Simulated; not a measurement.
## CrPbO4 (Crocoite): band gap by G0W0 on HSE06

How far does one-shot GW move the HSE06 gap of CrPbO4 (Crocoite)?

Calculated with the unnamed code; HSE06, then G0W0 on it, plane waves, PAW.

**What was measured.**

- Gap 2.3 eV: direct optical gap from absorption edge; optical absorption; bulk crystal (20 micrometre platelet cleaved from natural crystal, 0.06 % Fe) (“Tuning the band gap of PbCrO4 through high-pressure: Evidence of wide-to-narrow semiconductor transitions”, 2014, arxiv:1402.2139).

In doubt: masses and optical values from hybrid runs of this build are listed as unsure (step 3), which bears on the screening that GW takes from such a start.

## (1) The structure

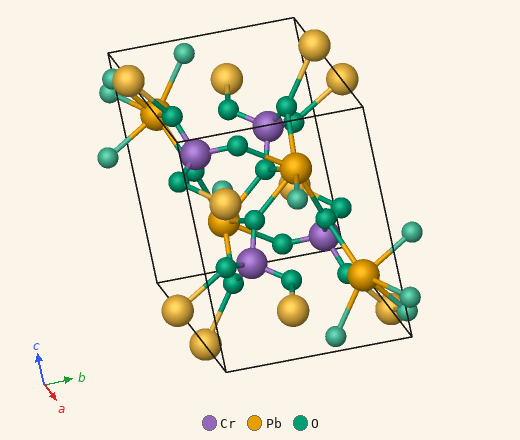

The cell as given, slightly off an axis (chromium purple, lead orange, oxygen teal). Some periodic images of atoms are drawn too.

Geometry: measured cell, ions relaxed with LDA. The runs that relaxed it are not among those shown. Spin-orbit coupling is left out unless a step names it. The default PAW set here is soft_2. Its files were made with PBE.

## (2) The starting point: HSE06

HSE06 mixes in a quarter of exact exchange at short range.

This step: DFT, HSE06, plane waves, PAW.

The input, input.yaml:

```yaml
crystal:
  lattice:
    - [6.79, 0.0, 0.0]
    - [0.0, 7.43, 0.0]
    - [-5.2586571924, 0.0, 6.9533725059]
  atoms:
    - { symbol: Cr, position: [0.6827455781, 0.1648256637, 0.7987421291] }
    - { symbol: Cr, position: [0.3172544219, 0.6648256637, 0.7012578709] }
    - { symbol: Cr, position: [0.3172544219, 0.8351743363, 0.2012578709] }
    - { symbol: Cr, position: [0.6827455781, 0.3351743363, 0.2987421291] }
    - { symbol: Pb, position: [0.1871410961, 0.1341125341, 0.7842370291] }
    - { symbol: Pb, position: [0.8128589039, 0.6341125341, 0.7157629709] }
    - { symbol: Pb, position: [0.8128589039, 0.8658874659, 0.2157629709] }
    - { symbol: Pb, position: [0.1871410961, 0.3658874659, 0.2842370291] }
    - { symbol: O, position: [0.6494316439, 0.0945511798, 0.9623487129] }
    - { symbol: O, position: [0.3505683561, 0.5945511798, 0.5376512871] }
    - { symbol: O, position: [0.3505683561, 0.9054488202, 0.0376512871] }
    - { symbol: O, position: [0.6494316439, 0.4054488202, 0.4623487129] }
    - { symbol: O, position: [0.8549356126, 0.3467126587, 0.8754310506] }
    - { symbol: O, position: [0.1450643874, 0.8467126587, 0.6245689494] }
    - { symbol: O, position: [0.1450643874, 0.6532873413, 0.1245689494] }
    - { symbol: O, position: [0.8549356126, 0.1532873413, 0.3754310506] }
    - { symbol: O, position: [0.1828208078, 0.5129152685, 0.7454805302] }
    - { symbol: O, position: [0.8171791922, 1.0129152685, 0.7545194698] }
    - { symbol: O, position: [0.8171791922, 0.4870847315, 0.2545194698] }
    - { symbol: O, position: [0.1828208078, -0.0129152685, 0.2454805302] }
    - { symbol: O, position: [0.4038137271, 0.2105375638, 0.6106746281] }
    - { symbol: O, position: [0.5961862729, 0.7105375638, 0.8893253719] }
    - { symbol: O, position: [0.5961862729, 0.7894624362, 0.3893253719] }
    - { symbol: O, position: [0.4038137271, 0.2894624362, 0.1106746281] }
kpoints:
  mp_grid: { grid: [4, 2, 2] }
  band_path:
    path:
      - [0.0, 0.0, 0.0]
      - [0.0, 0.5, 0.0]
      - [0.0, 0.5, 0.5]
      - [0.0, 0.0, 0.5]
      - [-0.5, 0.0, 0.5]
      - [-0.5, 0.5, 0.5]
      - [-0.5, 0.5, 0.0]
      - [-0.5, 0.0, 0.0]
      - [-0.5, 0.0, 0.25]
    npoints: 1
hamiltonian:
  xc: hse06
scf:
  occupations: { method: fixed }
  n_extra_bands: 12
output:
  eigenvalues: true
```

Started as:

```bash
> dft run input.yaml --threads 24 --pin off --max-ram 82944MiB --backend cuda --events-out ev --progress --plain --runs-dir out --devices 1 --max-vram 78GiB
```

Numbers of over 12 decimals in the logs are rounded to 6 here.

Log:

```text
scf.n_extra_bands = 12 over 104 filled bands (N_el = 208.0): the run solves 116 bands
GPUs: using 1 of 1 available (devices: 1).
Engine: dft, aarch64-unknown-linux-gnu
Pseudopotentials: kind: paw
Pseudopotential: Cr, paw, valence charge 14, recommended cutoff 420 eV (normal), Cr.paw
Pseudopotential: Pb, paw, valence charge 14, recommended cutoff 420 eV (normal), Pb.paw
Pseudopotential: O, paw, valence charge 6, recommended cutoff 420 eV (normal), O.paw
Functional definition: HSE06
  parameter a = 0.25
  parameter omega = 0.11/bohr
  exchange = pbe_x - a*pbe_x_sr(omega) + a*exact_x_sr(omega)
  correlation = pbe_c
davidson cushion auto → on  (no smearing: the cushion is to keep the highest requested band from converging to the state above it; pin scf.eigensolver.cushion to override)
[...]
Crystal: 24 atoms, lattice volume = 350.796 Å³
Basis set: ecut = 420 eV, 6843 PW (Γ)
Bands: 116, of which v1, the nominal top of the filled ones, is band 104 counted from 1 (103 counted from 0)
Symmetry: 4 space group operations
Space group: P21/c (ITA 14), of the structure as read, at distance tolerance 7.1e-5 Å
k-points: 12 of 16
Non-local potential: Cr, projectors of the file, l = 0: 3, l = 1: 2, l = 2: 3, l = 3: 1
Non-local potential: Pb, projectors of the file, l = 0: 2, l = 1: 2, l = 2: 2, l = 3: 2
Non-local potential: O, projectors of the file, l = 0: 2, l = 1: 2, l = 2: 1
PAW form: soft (Blöchl's): semilocal exchange-correlation on the pseudo side does not see the compensation charge
PAW frozen core: Cr, regenerated for the run's functional, and the local potential with it (the file was generated under x = pbe(κ = 0.804, μ = 0.219515), c = pbe(β = 0.066725))
PAW frozen core: Pb, regenerated for the run's functional, and the local potential with it (the file was generated under x = pbe(κ = 0.804, μ = 0.219515), c = pbe(β = 0.066725))
PAW frozen core: O, regenerated for the run's functional, and the local potential with it (the file was generated under x = pbe(κ = 0.804, μ = 0.219515), c = pbe(β = 0.066725))
PAW one-centre angular grid: Cr, 590 points (default); XC on 64 Gauss nodes
PAW one-centre angular grid: Pb, 590 points (default); XC on 64 Gauss nodes
PAW one-centre angular grid: O, 110 points (default); XC on 96 Gauss nodes
Initial density: superposition of atomic densities (neutral atoms: chi_scale 0, normalization atom), corrected by the library's trained network
Initial wavefunctions: pseudopotential atomic-orbital guess
[...]
Functional: x = pbe(κ = 0.804, μ = 0.219515), c = pbe(β = 0.066725), warm-up for x = pbe(κ = 0.804, μ = 0.219515) + 0.25 (exact − pbe) at short range (hse, ω = 0.207870 Å⁻¹), c = pbe(β = 0.066725); HSE06 as pw.x's `hse` composes it (authors' and Libxc's form: `xc: wpbeh`)
SCF iter   1: F=—  HF=-70216.455011 eV  |F-HF|=—  |Δ(HF+E_count)|=         —  Δρ=3.83e-3  dr2=5.92e-2  ethr=1.77e-3  ⟨swp⟩=5.8  Hψ=6164  notcnv=0
preconditioner: auto → none  [insulator: Δε(μ)=1.832 eV  Ē_g=11.125 eV  n_scr=90 (ndim 8)  ℏωp=26.3 eV  f_vac=0.081]
SCF iter   2: F=—  HF=-70216.506807 eV  |F-HF|=—  |Δ(HF+E_count)|=   5.18e-2  Δρ=9.93e-3  dr2=4.14e-1  ethr=2.84e-5  ⟨swp⟩=5.0  Hψ=4741  notcnv=0
[...]
SCF iter   5: F=-70216.464189 eV  HF=-70216.463864 eV  |F-HF|=3.25e-4  |Δ(HF+E_count)|=   4.27e-4  Δρ=3.72e-4  dr2=1.78e-4  ethr=8.49e-8  ⟨swp⟩=3.8  Hψ=6887  notcnv=0
SCF 1 stopped early in 5 iterations: F = -70216.464189 eV  dr2 = 1.78e-4
  greatest PAW one-centre occupation: 1.000 electrons in one spin orbital (limit 2), on the Cr atom at site 3 (counted from 0), in its partial waves of l = 0
[...]
hybrid outer 1: dexx = +1.418e-1 eV, tail = 7.08e-4 eV
[...]
SCF 3 converged in 6 iterations: F = -70215.923327 eV  dr2 = 7.25e-8
hybrid outer 2: dexx = +2.760e-5 eV, tail = 4.89e-7 eV, Δε = 3.68e-3 eV (about 1.21e-4 eV left of the loop's levels)
[...]
E_closure    = -0.000000  (closes the sum)
  Σ components = -70215.923327   (vs F -70215.923327, Δ=1.46e-11)
--- Band table (eV; the first three rows and the last of 12) ---
  k-point 0: bands = ["-72.4767", "-72.4767", "-72.4767", "-72.4767", "-42.2562", "-42.2562", "-42.2562", "-42.2559", "-42.1833", "-42.1832", "-42.1831", "-42.1828", "-42.1762", "-42.1758", "-42.1756", "-42.1755", "-14.4254", "-14.0154", "-13.9894", "-13.9657", "-13.7589", "-13.5890", "-13.5643", "-13.5539", "-13.5357", "-13.4671", "-13.4158", "-13.4007", "-13.3660", "-13.3298", "-13.3073", "-13.2960", "-11.1678", "- [...]
  k-point 1: bands = ["-72.4767", "-72.4767", "-72.4767", "-72.4767", "-42.2563", "-42.2563", "-42.2560", "-42.2560", "-42.1832", "-42.1832", "-42.1830", "-42.1830", "-42.1760", "-42.1760", "-42.1755", "-42.1755", "-14.2397", "-14.2397", "-13.9771", "-13.9771", "-13.6465", "-13.6465", "-13.5907", "-13.5907", "-13.4705", "-13.4705", "-13.4250", "-13.4250", "-13.3567", "-13.3567", "-13.2900", "-13.2900", "-11.1629", "- [...]
  k-point 2: bands = ["-72.4767", "-72.4767", "-72.4767", "-72.4767", "-42.2562", "-42.2562", "-42.2560", "-42.2560", "-42.1832", "-42.1832", "-42.1830", "-42.1830", "-42.1759", "-42.1759", "-42.1756", "-42.1756", "-14.2596", "-14.2596", "-13.9622", "-13.9622", "-13.6190", "-13.6190", "-13.5957", "-13.5957", "-13.4619", "-13.4619", "-13.4197", "-13.4197", "-13.3753", "-13.3753", "-13.3047", "-13.3047", "-11.1554", "- [...]
  k-point 11: bands = ["-72.4767", "-72.4767", "-72.4767", "-72.4767", "-42.2563", "-42.2563", "-42.2561", "-42.2561", "-42.1831", "-42.1831", "-42.1831", "-42.1831", "-42.1759", "-42.1759", "-42.1757", "-42.1757", "-14.1251", "-14.1251", "-14.0398", "-14.0398", "-13.6728", "-13.6728", "-13.5285", "-13.5285", "-13.4747", "-13.4747", "-13.4484", "-13.4484", "-13.3691", "-13.3691", "-13.3535", "-13.3535", "-11.1555", " [...]
```

It took 25 s on 1 × NVIDIA GB200 (shared by 2 runs) with 24 threads of Arm Neoverse V2, shared host; peak memory 2.7 GiB; 4.1 min of CPU time.

The column dr2 measures how far the density is from self-consistency, as an energy; F and HF (Harris–Foulkes) agree once it is small.

This step gave:

| Quantity | Value |
| --- | --- |
| gap | 2.758 eV |
| valence top at | k = (-0.500, 0.000, 0.250) |
| conduction bottom at | Y_2 |
| least direct gap | 2.845 eV |
| exact-exchange fraction | 0.25 |

Over mesh and listed points the gap is 2.758 eV, from k = (-0.500, 0.000, 0.250) to k = (-0.500, 0.000, 0.000). The least direct gap found is 2.845 eV, at k = (-0.500, 0.000, 0.000). On the 4×2×2 mesh alone the same run gives 2.824 eV, so that mesh misses an edge of HSE06: 2.824 − 2.758 = +0.066 eV.

## (3) One-shot GW

G0W0 replaces the xc potential by a self-energy built once from the orbitals of the start. Levels are corrected in the window of bands that the input names, at points of the mesh.

This step: G0W0 on HSE06, plane waves, PAW.

input.yaml: that of step 2 with these lines changed.

```diff
@@ -31,15 +31,3 @@
 kpoints:
-  mp_grid: { grid: [4, 2, 2] }
-  band_path:
-    path:
-      - [0.0, 0.0, 0.0]
-      - [0.0, 0.5, 0.0]
-      - [0.0, 0.5, 0.5]
-      - [0.0, 0.0, 0.5]
-      - [-0.5, 0.0, 0.5]
-      - [-0.5, 0.5, 0.5]
-      - [-0.5, 0.5, 0.0]
-      - [-0.5, 0.0, 0.0]
-      - [-0.5, 0.0, 0.25]
-    npoints: 1
+  mp_grid: { grid: [2, 2, 2] }
 hamiltonian:
@@ -48,4 +36,7 @@
   occupations: { method: fixed }
-  n_extra_bands: 12
-output:
-  eigenvalues: true
+gw:
+  n_empty_bands: 427
+  ecut_chi: 66
+  qp_bands: [v4, c4]
+  qp_kpoints: band_edges
+  screening: { model: contour_deformation }
```

Log:

```text
GPUs: using 1 of 1 available (devices: 1).
[...]
Crystal: 24 atoms, lattice volume = 350.796 Å³
Basis set: ecut = 420 eV, 6843 PW (Γ)
Bands: 128, of which v1, the nominal top of the filled ones, is band 104 counted from 1 (103 counted from 0)
Symmetry: 4 space group operations
[...]
k-points: 8
[...]
SCF iter   1: F=—  HF=-70216.422883 eV  |F-HF|=—  |Δ(HF+E_count)|=         —  Δρ=3.65e-3  dr2=5.07e-2  ethr=1.77e-3  ⟨swp⟩=5.2  Hψ=4472  notcnv=0
[...]
SCF iter   2: F=—  HF=-70216.462165 eV  |F-HF|=—  |Δ(HF+E_count)|=   3.93e-2  Δρ=8.77e-3  dr2=3.21e-1  ethr=2.44e-5  ⟨swp⟩=5.0  Hψ=3400  notcnv=0
[...]
SCF iter   5: F=-70216.429204 eV  HF=-70216.428897 eV  |F-HF|=3.08e-4  |Δ(HF+E_count)|=   6.06e-4  Δρ=3.61e-4  dr2=1.68e-4  ethr=8.45e-8  ⟨swp⟩=4.0  Hψ=5060  notcnv=0
SCF 1 stopped early in 5 iterations: F = -70216.429204 eV  dr2 = 1.68e-4
[...]
Exchange kernel: α = 0.2500, screened, ω = 0.2079 Å⁻¹, Wigner–Seitz truncation, v(0) = 1018.8478 eV·Å³, q-mesh 2×2×2, nearest image of the exchange supercell L = 13.58 Å, pair-density grid 30×36×40, without the augmentation charges, whose exchange is taken in its separable form by FFT convolution over the k-point mesh (sized by the pseudopotential files, 40×50×54 at the most), smooth part of the exact exchange by density-matrix convolution in up to 4.89 GiB of GPU memory as planned if the GPU has room (build and FFT work areas not counted)
Frozen-core exchange: fock
[...]
hybrid outer 1: dexx = +1.234e-1 eV, tail = 6.88e-4 eV
[...]
SCF 3 converged in 6 iterations: F = -70215.896037 eV  dr2 = 8.45e-8
[...]
0   108      8.9954   -18.8413    -4.6203   -24.8921  0.7427    10.4681    10.4259  root
     1   101      4.1503   -24.5644     3.7738   -21.1509  0.7593     4.5088     4.5106  root
     1   102      4.1503   -24.5644     3.7738   -21.1509  0.7593     4.5088     4.5106  root
     1   103      4.3847   -24.4292     3.3679   -21.4309  0.7658     4.7525     4.7543  root
     1   104      4.3847   -24.4292     3.3679   -21.4309  0.7658     4.7525     4.7543  root
     1   105      8.6924   -18.2787    -4.5896   -24.2668  0.7502    10.1263    10.0909  root
     1   106      8.6924   -18.2787    -4.5896   -24.2668  0.7502    10.1263    10.0909  root
     1   107      8.9199   -18.6211    -4.5479   -24.5908  0.7461    10.3807    10.3416  root
     1   108      8.9199   -18.6211    -4.5479   -24.5908  0.7461    10.3807    10.3416  root
     2   101      4.1863   -25.4636     4.2730   -21.6329  0.7506     4.6256     4.6285  root
     2   102      4.1863   -25.4636     4.2730   -21.6329  0.7506     4.6256     4.6285  root
     2   103      4.7095   -23.8288     2.8090   -21.3482  0.7772     5.0367     5.0379  root
     2   104      4.7095   -23.8288     2.8090   -21.3482  0.7772     5.0367     5.0379  root
     2   105      8.6921   -18.2375    -4.4587   -24.0917  0.7519    10.1224    10.0875  root
     2   106      8.6921   -18.2375    -4.4587   -24.0917  0.7519    10.1224    10.0875  root
     2   107      8.7662   -18.3282    -4.5449   -24.2711  0.7510    10.1996    10.1642  root
     2   108      8.7662   -18.3282    -4.5449   -24.2711  0.7510    10.1996    10.1642  root
     3   101      4.3054   -24.7720     3.6956   -21.4737  0.7613     4.7006     4.7027  root
     3   102      4.3054   -24.7720     3.6956   -21.4737  0.7613     4.7006     4.7027  root
     3   103      4.3599   -24.1595     3.3581   -21.1344  0.7673     4.6914     4.6928  root
     3   104      4.3599   -24.1595     3.3581   -21.1344  0.7673     4.6914     4.6928  root
     3   105      8.7358   -18.3304    -4.5697   -24.3011  0.7495    10.1727    10.1368  root
     3   106      8.7358   -18.3304    -4.5697   -24.3011  0.7495    10.1727    10.1368  root
     3   107      8.8301   -18.4513    -4.5510   -24.4067  0.7487    10.2716    10.2345  root
     3   108      8.8301   -18.4513    -4.5510   -24.4067  0.7487    10.2716    10.2345  root
     4   101      4.1185   -23.6611     3.1636   -20.7824  0.7718     4.4022     4.4033  root
     4   102      4.4742   -23.9414     3.0031   -21.2381  0.7758     4.7729     4.7740  root
     4   103      4.7534   -24.8839     3.5508   -21.7303  0.7658     5.1486     5.1506  root
     4   104      5.1737   -23.2803     2.6230   -20.9088  0.7888     5.4245     5.4252  root
     4   105      8.0269   -17.2984    -4.5410   -23.1487  0.7648     9.3624     9.3362  root
     4   106      8.5478   -17.5972    -4.6287   -23.5697  0.7567     9.9233     9.8917  root
     4   107      8.5814   -17.9945    -4.6120   -23.9885  0.7534     9.9972     9.9635  root
     4   108      8.5914   -17.5794    -4.6198   -23.5428  0.7571     9.9668     9.9349  root
     5   101      4.3092   -25.1584     3.9922   -21.5766  0.7564     4.7172     4.7196  root
     5   102      4.3092   -25.1584     3.9922   -21.5766  0.7564     4.7172     4.7196  root
     5   103      5.1948   -23.5624     2.6783   -21.1824  0.7848     5.4922     5.4932  root
     5   104      5.1948   -23.5624     2.6783   -21.1824  0.7848     5.4922     5.4932  root
     5   105      8.3128   -17.6262    -4.5575   -23.5225  0.7599     9.6812     9.6517  root
     5   106      8.3128   -17.6262    -4.5575   -23.5225  0.7599     9.6812     9.6517  root
     5   107      8.6643   -17.7089    -4.5963   -23.6580  0.7554    10.0493    10.0170  root
[...]
6   105      8.3209   -17.6822    -4.5932   -23.6198  0.7590     9.6953     9.6653  root
     6   106      8.3209   -17.6822    -4.5932   -23.6198  0.7590     9.6953     9.6653  root
     6   107      8.6637   -17.8768    -4.6071   -23.8522  0.7540    10.0654    10.0320  root
     6   108      8.6637   -17.8768    -4.6071   -23.8522  0.7540    10.0654    10.0320  root
     7   101      4.2512   -24.7498     3.6217   -21.5012  0.7625     4.6224     4.6243  root
     7   102      4.2512   -24.7498     3.6217   -21.5012  0.7625     4.6224     4.6243  root
     7   103      5.0648   -23.5107     2.7402   -21.0637  0.7832     5.3571     5.3580  root
     7   104      5.0648   -23.5107     2.7402   -21.0637  0.7832     5.3571     5.3580  root
     7   105      8.4589   -17.8577    -4.5871   -23.8047  0.7564     9.8506     9.8188  root
     7   106      8.4589   -17.8577    -4.5871   -23.8047  0.7564     9.8506     9.8188  root
     7   107      8.5101   -17.8236    -4.5292   -23.7154  0.7565     9.9047     9.8726  root
     7   108      8.5101   -17.8236    -4.5292   -23.7154  0.7565     9.9047     9.8726  root
```

The job ended after 39 s (1 × NVIDIA GB200 (shared by 2 runs) with 24 threads; peak memory 3.1 GiB).

This step gave:

- bands summed: 531
- RPA ε∞ on this mesh (eigenvalues): 3.662, 3.870, 4.712
- plane waves in the screening matrix: 431
- q-points in the mesh: 8
- G0W0 gap over the corrected points: 3.843 eV
- k of the valence top: -0.5, 0, -0.5
- k of the conduction bottom: -0.5, 0, 0
- starting gap on the mesh: 2.832 eV
- Z at the valence top: 0.7848
- Z at the conduction bottom: 0.7648
- least direct G0W0 gap over the corrected points: 3.911 eV

Over all 8 irreducible mesh points the G0W0 gap is 3.843 eV, from k = (-0.500, 0.000, -0.500) to k = (-0.500, 0.000, 0.000). The HSE06 gap of this run on the mesh is 2.832 eV. The two states that bound the G0W0 gap lie that far apart at the start, so the correction of the gap is 3.843 − 2.832 = +1.011 eV. The start of this run differs from the step before in mesh (4×2×2 and 2×2×2).

(Continued in part 2 of 2.)

[Paths, hosts, dates, memory and timing lines, banners, echoed tables and standing remarks are left out of the program output.]

[Logs are printed without paths, hosts, clocks, repeated set-up lines and the standing remarks that a program may print on its own settings, such as how far it seeks lower states.]

[Runs of the session that timed out or met a known fault of the program may be left out.]

[Cells called generated may have been cut or substituted from an entry of the Crystallography Open Database or the Materials Project.]

[Hosts, paths, dates, database ids (printed as entryN), source tags and the programs' standing remarks are cut or masked in the printed files.]

[Where an RPA ε∞ is given, it is that of the G0W0 mesh and is not shown converged in it. Names of k-points follow the symmetry that the program found, which can be lower than the space group named. Band edges on a path are those of the sampled points; other points can move an edge, and change direct to indirect where valleys lie close.]

[Hybrid gaps are those of their k-mesh and are not shown converged in it.]
